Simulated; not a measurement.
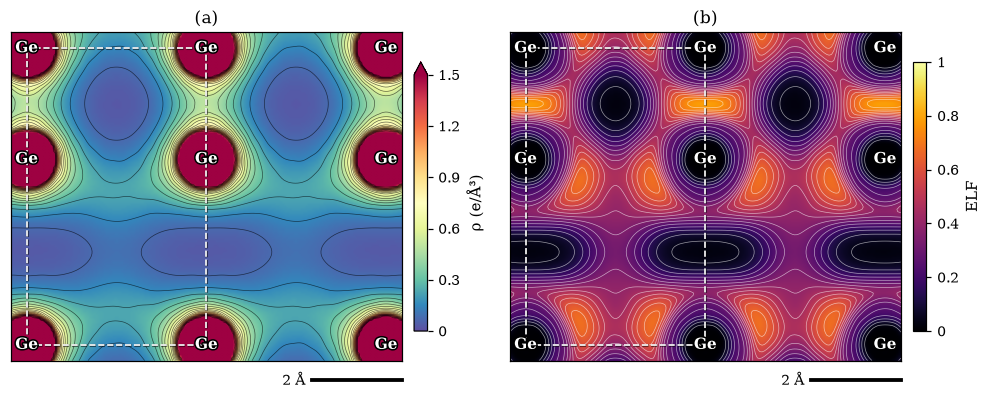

Figure. Ge. (a) valence charge density (pseudo); (b) electron localisation function on the (010) plane of the conventional cell.

Space group P6₃/mmc; a structure from a database of computed crystals, not necessarily the ambient phase; computed pressure about 3 GPa in this cell.

Theory: Kohn-Sham DFT of a periodic cell, PBE, built-in PAW earlier set.

> Interpret the plot.

- Atoms in the plane: Ge.
- Ge–Ge (2.47 Å): ρ is about 0.5 e/Å³ halfway; the ELF peaks at about 0.80 between the atoms (a shared electron pair).
- Between the atoms the lowest density in this plane is 0.03 e/Å³.

Timing: the PBE band structure behind this (4 atoms in its input) took 15 s (wall time) on 2 threads of Intel Xeon at 2.7 GHz, with a peak memory of 0.67 GiB. The host was shared, so the time is rough. The program was a development build.
